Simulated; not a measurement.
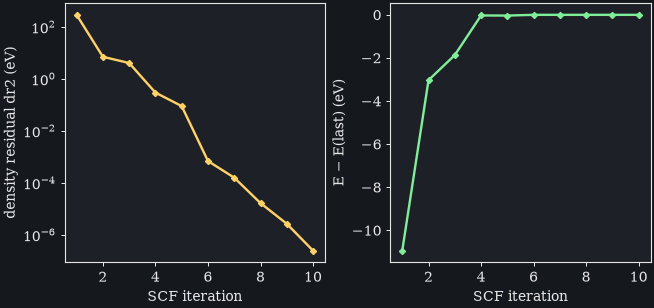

The plot shows the SCF iterations of a calculation: density residual dr2, Harris–Foulkes energy less its last value.

LaPt$_{2}$ (3 atoms in the cell), run with an electronic-structure code.

```
crystal:
  lattice:
    - [4.5071952917, 0.0, 0.0]
    - [-2.2535976459, 3.9033456225, 0.0]
    - [0.0, 0.0, 3.9729143766]
  atoms:
    - { symbol: La, position: [0.0, 0.0, 0.0] }
    - { symbol: Pt, position: [0.3333333333, 0.6666666667, 0.5] }
    - { symbol: Pt, position: [0.6666666667, 0.3333333333, 0.5] }
basis:
  ecutwfc: 420
kpoints:
  mp_grid: { grid: [12, 12, 12] }
hamiltonian:
  xc: pbe
  pseudopotentials: { kind: paw_fr }
scf:
  occupations: { method: gaussian, width: 0.1 }
  eigensolver: { kind: davidson }
output:
  forces: true
  eigenvalues: true
  stress: true
magnetization:
  noncollinear: true
  spin_orbit: true
```

Launched with:
```bash
dft run input.yaml --threads 1 --pin off --max-ram 2560MiB --backend cpu --events-out ev --progress --plain --runs-dir out
```

**How did this run end?**

It did not finish: the time limit cut it off after 10 iterations. The residual is still falling at the last step (down to 2.5 × 10⁻⁷).

Cost: the run behind this (3 atoms in its input) was stopped at its time limit after 4.7 min of wall time on one thread of Intel Xeon at 2.7 GHz, with a peak memory of 0.89 GiB. The host was shared with other jobs. The program was a development build.
